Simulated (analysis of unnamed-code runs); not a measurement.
# Gap states of Mn_Pt in a monolayer of PtS₂

Mn on a Pt site (Mn_Pt) in a single layer of PtS₂, cut from the P3̄m1 crystal, in a cell of 48 atoms before the defect (PBEsol). None of the levels drawn is filled. Some lines hold two levels or more.

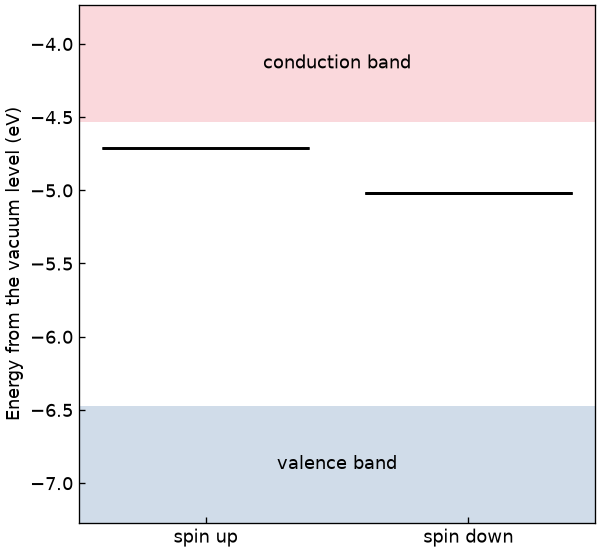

The host's gap runs from 6.47 to 4.53 eV below the vacuum, so it is 1.94 eV wide. Gaps by PBEsol fall short of measured ones as a rule, and spin–orbit coupling, left out here, shifts the band edges too. More than 0.15 eV from its edges the defect has no filled level, and five empty ones, 1.45 eV (spin down), 1.46 eV (spin down), 1.46 eV (spin down), 1.76 eV (spin up) and 1.76 eV (spin up) above the valence edge. With a total moment of 3 μB the two spins have different levels. The neutral defect costs −0.21 eV under Pt-rich and −1.40 eV under S-rich conditions, with Mn taken from the pure element. Five more levels (five filled) lie closer to the band edges and are left out, since in such a cell they can't be told from the host's. The layer was cut from the bulk crystal; whether it can stand alone isn't tested. These are one-particle levels of the neutral defect at the zone centre; they show where charge could go, not at which Fermi level the charge changes.

Unless a measurement is named, the values are calculated.

Measured cost of this study's runs, whether or not they are used above (cutoff 420 eV), all on 1 × NVIDIA GB200 (shared by up to 2 runs) with 32 threads of Arm Neoverse V2, shared host:

| run | level | formula | atoms | charge | k-mesh | runs | wall time |
| --- | --- | --- | --- | --- | --- | --- | --- |
| cell relaxation | PBEsol | PtS2 | 3 | 0 | 11×11×1 | 1 | 3.3 s |
| SCF | PBEsol | PtS2 | 48 | 0 | 1×1×1 | 1 | 1.5 s |
| relaxation of atoms | PBEsol | PtS2 | 48 | 0 | 1×1×1 | 1 | 3.1 s |
| SCF and bands | PBEsol | PtS2 | 3 | 0 | 4×4×1 | 1 | 2.7 s |
| relaxation of atoms | PBEsol, spin-polarised | MnPt15S32 | 48 | 0 | 1×1×1 | 3 | 6.8 to 38 s each |
| relaxation of atoms | PBEsol | MnPt15S32 | 48 | +1 | 1×1×1 | 1 | 8.3 s |
| relaxation of atoms | PBEsol | MnPt15S32 | 48 | -1 | 1×1×1 | 1 | 9.1 s |
| SCF | PBEsol, spin-polarised | MnPt15S32 | 48 | 0 | 1×1×1 | 2 | 7.7 to 26 s each |
| SCF and DOS | PBEsol, spin-polarised | MnPt15S32 | 48 | 0 | 1×1×1 | 1 | 9.7 s |
| SCF and DOS | PBEsol | MnPt15S32 | 48 | +1 | 1×1×1 | 1 | 5.4 s |
